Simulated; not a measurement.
# AlH₄ (doublet): from Hartree-Fock to the top rungs, aug-cc-pVDZ

Aim: climb from Hartree-Fock through coupled cluster and multireference methods for AlH₄ (doublet) at one geometry and basis, and see what each rung misses.

Method: aug-cc-pVDZ, core rule «outside noble gas», up to 5 orbitals frozen; program: unnamed code, Gaussian basis.

Plan: UHF; CCSD(T) on ROHF; CCSD(T) on UHF; BCCD(T) on ROHF; CISD; CCSDT(Q) on ROHF; CCSDT(Q) on UHF; CASSCF and MRCISD+Q, 7 electrons in 8 orbitals; CASSCF and NEVPT4(SD), 7 electrons in 8 orbitals; CASSCF and NEVPT2, 7 electrons in 8 orbitals.

9 further runs of the same task are left out: 2 for a known fault of the program, 1 that didn't finish, 6 set aside as unsound or not needed.

## 1. What is computed

The geometry is a PBE0/def2-TZVP stationary point (not a proven minimum) of the parent state, kept for this charge and spin.

5 atoms, charge 0, spin multiplicity 2.

Atoms are counted from 1 here; the program's logs count them from 0.

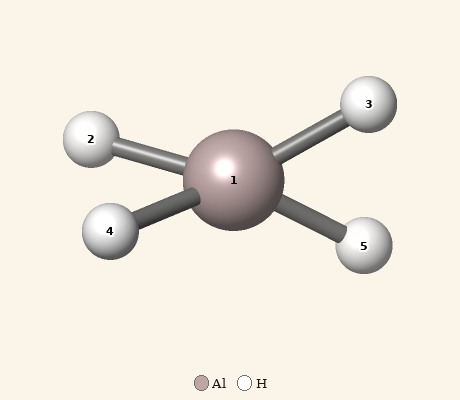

The geometry (aluminium light grey, hydrogen white); atoms are numbered from 1 in the order of the file.

In the tables R marks a restricted open-shell determinant and U an unrestricted one; 'valence' is the active space of 7 electrons in 8 orbitals; energies count from the table's Hartree-Fock row.

## 2. UHF

in.yaml

```yaml
crystal:
  periodic: [false, false, false]
  atoms:
    - {symbol: Al, position_ang: [0.000000, 0.000000, 0.000000]}
    - {symbol: H, position_ang: [0.621180, 1.410429, 0.625916]}
    - {symbol: H, position_ang: [-0.624953, -1.407416, 0.628935]}
    - {symbol: H, position_ang: [-0.629895, 1.403521, -0.632699]}
    - {symbol: H, position_ang: [0.633669, -1.406534, -0.622152]}
basis:
  gaussian: {orbitals: aug-cc-pVDZ}
magnetization: {spin_polarized: true, initial_magnetization: 1}
hamiltonian: {xc: hf}
output: {orbitals: {seedname: orbitals}}
```

Started as:

```sh
$ dft run in.yaml --threads 1 --pin off --events-out ev --progress --plain --max-ram 4160MiB --backend cpu
```

The program printed:

```text
Functional definition: HF
  name "HF"
  cite "Fock, Z. Phys. 61, 126 (1930) doi:10.1007/BF01340294"
  parent pbe
  exchange = exact_x
  correlation = 0
697 factors; their error is unknown
mean field evaluation 1: about -6639.6676 eV, gradient 9.1e0 eV
mean field evaluation 2: about -6640.6724 eV, gradient 2.7e0 eV
mean field evaluation 4: about -6640.7894 eV, gradient 3.2e-1 eV
mean field evaluation 8: about -6641.0324 eV, gradient 1.2e-1 eV
mean field evaluation 16: about -6640.9911 eV, gradient 7.5e-1 eV
mean field evaluation 32: about -6641.0326 eV, gradient 2.3e-5 eV
mean field -6641.03263895 eV, -244.0534480279 hartree, gradient 2.3e-5 eV, S^2 0.779220; 2 other end points of the search recorded, 0 dependent functions left out
reference -6641.03263895 eV, -244.0534480279 hartree; 9, 8 occupied and 54, 55 virtual orbitals, 697 factors
Total energy: -6641.03263895 eV, -244.0534480279 hartree
```

Wall time 0.48 s (1 thread of AMD EPYC 7R13, shared host).

From the report: ⟨S²⟩ of the determinant 0.779 (pure doublet: 0.75).

## 3. CCSD(T) on ROHF

in.yaml, as its differences from that of step 2:

```diff
@@ -10,4 +10,3 @@
   gaussian: {orbitals: aug-cc-pVDZ}
-magnetization: {spin_polarized: true, initial_magnetization: 1}
-hamiltonian: {xc: hf}
-output: {orbitals: {seedname: orbitals}}
+magnetization: {spin_polarized: false, initial_magnetization: 1}
+correlation: {method: ccsd_t, electrons: outside_noble_gas}
```

The command is unchanged.

The program printed (excerpt; [...] marks lines left out):

```text
Functional definition: HF
  name "HF"
  cite "Fock, Z. Phys. 61, 126 (1930) doi:10.1007/BF01340294"
  parent pbe
[...]
605 factors; integrals over basis functions are off by at most 1.6e-3 eV
[...]
mean field -6640.81507078 eV, -244.0454525450 hartree, gradient 1.3e-6 eV, S^2 0.750000; 5 other end points of the search recorded, 0 dependent functions left out
[...]
5 core orbitals not correlated: weight in the atoms' cores, before any rotation towards them, 1.000 or more for the frozen orbitals, at most 0.000 for the correlated occupied ones
reference -6640.81507078 eV, -244.0454525450 hartree; 4, 3 occupied and 54, 55 virtual orbitals, 605 factors
second order -2.70402257 eV of doubles, -0.11939401 eV of singles
cycle   1  -3.41644277 eV  change   -5.9e-1 eV  update   6.7e-2
[...]
cycle  11  -3.68188590 eV  change   -2.9e-6 eV  update   7.7e-6
perturbative correction -0.07915028 eV, -0.0029087193 hartree
Total energy: -6644.57610696 eV, -244.1836680753 hartree
```

Wall time 2 s (1 thread of AMD EPYC 7R13, shared host).

From the report: correlation -3.7610 eV; T1 0.026; largest double amplitude 0.04.

## 4. CCSD(T) on UHF

in.yaml, as its differences from that of step 3:

```diff
@@ -10,3 +10,3 @@
   gaussian: {orbitals: aug-cc-pVDZ}
-magnetization: {spin_polarized: false, initial_magnetization: 1}
+magnetization: {spin_polarized: true, initial_magnetization: 1}
 correlation: {method: ccsd_t, electrons: outside_noble_gas}
```

The command is unchanged.

The program printed (excerpt; [...] marks lines left out):

```text
Functional definition: HF
  name "HF"
  cite "Fock, Z. Phys. 61, 126 (1930) doi:10.1007/BF01340294"
  parent pbe
[...]
605 factors; integrals over basis functions are off by at most 1.6e-3 eV
[...]
mean field -6641.03307595 eV, -244.0534640874 hartree, gradient 1.6e-6 eV, S^2 0.779220; 3 other end points of the search recorded, 0 dependent functions left out
5 core orbitals not correlated: weight in the atoms' cores, before any rotation towards them, 1.000 or more for the frozen orbitals, at most 0.000 for the correlated occupied ones
reference -6641.03307595 eV, -244.0534640874 hartree; 4, 3 occupied and 54, 55 virtual orbitals, 605 factors
second order -2.59014471 eV of doubles, -0.00000000 eV of singles
cycle   1  -3.16900867 eV  change   -5.8e-1 eV  update   6.8e-2
[...]
cycle  11  -3.46842119 eV  change   -1.6e-6 eV  update   7.6e-6
perturbative correction -0.07448139 eV, -0.0027371407 hartree
Total energy: -6644.57597853 eV, -244.1836633558 hartree
```

Run time: 1.9 s. Hardware: 1 thread of AMD EPYC 7R13, shared host; peak memory 0.25 GiB.

From the report: ⟨S²⟩ of the determinant 0.779 (pure doublet: 0.75); correlation -3.5429 eV; T1 0.020; largest double amplitude 0.04.

## 5. BCCD(T) on ROHF

in.yaml, as its differences from that of step 4:

```diff
@@ -10,3 +10,3 @@
   gaussian: {orbitals: aug-cc-pVDZ}
-magnetization: {spin_polarized: true, initial_magnetization: 1}
-correlation: {method: ccsd_t, electrons: outside_noble_gas}
+magnetization: {spin_polarized: false, initial_magnetization: 1}
+correlation: {method: bccd_t, electrons: outside_noble_gas}
```

Same command.

The program printed (excerpt; [...] marks lines left out):

```text
Functional definition: HF
  name "HF"
  cite "Fock, Z. Phys. 61, 126 (1930) doi:10.1007/BF01340294"
  parent pbe
[...]
605 factors; integrals over basis functions are off by at most 1.6e-3 eV
[...]
mean field -6640.81507078 eV, -244.0454525450 hartree, gradient 1.3e-6 eV, S^2 0.750000; 5 other end points of the search recorded, 0 dependent functions left out
[...]
5 core orbitals not correlated: weight in the atoms' cores, before any rotation towards them, 1.000 or more for the frozen orbitals, at most 0.000 for the correlated occupied ones
reference -6640.81507078 eV, -244.0454525450 hartree; 4, 3 occupied and 54, 55 virtual orbitals, 605 factors
second order -2.70402257 eV of doubles, -0.11939401 eV of singles
cycle   1  -3.43243265 eV  change   -6.1e-1 eV  update   6.7e-2
[...]
cycle  11  -3.68096878 eV  change   -9.8e-7 eV  update   6.0e-6
perturbative correction -0.07972277 eV, -0.0029297579 hartree
Total energy: -6644.57576234 eV, -244.1836554107 hartree
```

It took 2.7 s on 1 thread of AMD EPYC 7R13, shared host; peak memory 0.28 GiB.

From the report: correlation -3.7607 eV; largest double amplitude 0.04.

## 6. CISD

in.yaml, as its differences from that of step 5:

```diff
@@ -11,2 +11,2 @@
 magnetization: {spin_polarized: false, initial_magnetization: 1}
-correlation: {method: bccd_t, electrons: outside_noble_gas}
+correlation: {active_space: {ras: {orbitals: [3, 1, 54], electrons: 7, max_holes: 2, max_particles: 2}, fixed_orbitals: true}}
```

Launched as before.

The program printed:

```text
Functional definition: HF
  name "HF"
  cite "Fock, Z. Phys. 61, 126 (1930) doi:10.1007/BF01340294"
  parent pbe
  exchange = exact_x
  correlation = 0
605 factors; integrals over basis functions are off by at most 1.6e-3 eV
mean field evaluation 1: about -6639.8522 eV, gradient 1.2e1 eV
mean field evaluation 2: about -6639.8522 eV, gradient 1.2e1 eV
mean field evaluation 4: about -6640.5153 eV, gradient 6.4e0 eV
mean field evaluation 8: about -6640.8144 eV, gradient 2.5e-1 eV
mean field evaluation 16: about -6640.8153 eV, gradient 8.9e-2 eV
mean field evaluation 32: about -6640.8150 eV, gradient 8.9e-2 eV
mean field -6640.81507078 eV, -244.0454525450 hartree, gradient 1.3e-6 eV, S^2 0.750000; 4 other end points of the search recorded, 0 dependent functions left out
reference -6640.81507078 eV, -244.0454525450 hartree; 9, 8 occupied and 54, 55 virtual orbitals, 605 factors
state -6644.30514126 eV, -244.1737102696 hartree
Total energy: -6644.30514126 eV, -244.1737102696 hartree
```

Run time: 2.2 s. Hardware: 1 thread of AMD EPYC 7R13, shared host; peak memory 0.25 GiB.

From the report: 18,628 determinants.

## 7. CCSDT(Q) on ROHF

in.yaml, as its differences from that of step 6:

```diff
@@ -11,2 +11,2 @@
 magnetization: {spin_polarized: false, initial_magnetization: 1}
-correlation: {active_space: {ras: {orbitals: [3, 1, 54], electrons: 7, max_holes: 2, max_particles: 2}, fixed_orbitals: true}}
+correlation: {method: ccsdt_q, electrons: outside_noble_gas}
```

Started as:

```sh
$ dft run in.yaml --threads 2 --pin off --events-out ev --progress --plain --max-ram 49920MiB --backend cuda --devices 0, --max-vram 37GiB
```

The program printed (excerpt; [...] marks lines left out):

```text
Functional definition: HF
  name "HF"
  cite "Fock, Z. Phys. 61, 126 (1930) doi:10.1007/BF01340294"
  parent pbe
[...]
1079 factors; integrals over basis functions are off by at most 2.2e-7 eV
[...]
mean field -6640.81510672 eV, -244.0454538658 hartree, gradient 1.4e-6 eV, S^2 0.750000; 5 other end points of the search recorded, 0 dependent functions left out
[...]
5 core orbitals not correlated: weight in the atoms' cores, before any rotation towards them, 1.000 or more for the frozen orbitals, at most 0.000 for the correlated occupied ones
reference -6640.81510672 eV, -244.0454538658 hartree; 4, 3 occupied and 54, 55 virtual orbitals, 1079 factors
second order -2.70402786 eV of doubles, -0.11939424 eV of singles
cycle   1  -3.41643154 eV  change   -5.9e-1 eV  update   7.1e-2
[...]
cycle  16  -3.78639191 eV  change    7.3e-7 eV  update   6.6e-7
perturbative correction -0.00239815 eV, -0.0000881304 hartree
Total energy: -6644.60389678 eV, -244.1846893325 hartree
```

It took 7 s on 1 × H100 (card shared with other runs) with 2 threads of AMD EPYC 7R13, shared host; peak host memory 0.82 GiB.

From the report: correlation -3.7888 eV; T1 0.026; largest double amplitude 0.04.

## 8. CCSDT(Q) on UHF

in.yaml, as its differences from that of step 7:

```diff
@@ -10,3 +10,3 @@
   gaussian: {orbitals: aug-cc-pVDZ}
-magnetization: {spin_polarized: false, initial_magnetization: 1}
+magnetization: {spin_polarized: true, initial_magnetization: 1}
 correlation: {method: ccsdt_q, electrons: outside_noble_gas}
```

Launched as before.

The program printed (excerpt; [...] marks lines left out):

```text
Functional definition: HF
  name "HF"
  cite "Fock, Z. Phys. 61, 126 (1930) doi:10.1007/BF01340294"
  parent pbe
[...]
1079 factors; integrals over basis functions are off by at most 2.2e-7 eV
[...]
mean field -6641.03311240 eV, -244.0534654269 hartree, gradient 1.6e-6 eV, S^2 0.779220; 3 other end points of the search recorded, 0 dependent functions left out
5 core orbitals not correlated: weight in the atoms' cores, before any rotation towards them, 1.000 or more for the frozen orbitals, at most 0.000 for the correlated occupied ones
reference -6641.03311240 eV, -244.0534654269 hartree; 4, 3 occupied and 54, 55 virtual orbitals, 1079 factors
second order -2.59015005 eV of doubles, -0.00000000 eV of singles
cycle   1  -3.16899689 eV  change   -5.8e-1 eV  update   7.2e-2
[...]
cycle  17  -3.56852486 eV  change    2.0e-7 eV  update   4.4e-7
perturbative correction -0.00254870 eV, -0.0000936630 hartree
Total energy: -6644.60418597 eV, -244.1846999599 hartree
```

Wall time 6.5 s (1 × H100 (card shared with other runs) with 2 threads of AMD EPYC 7R13, shared host); peak host memory 0.82 GiB.

From the report: ⟨S²⟩ of the determinant 0.779 (pure doublet: 0.75); correlation -3.5711 eV; T1 0.021; largest double amplitude 0.04.

(Part 1 of 2 ends here.)
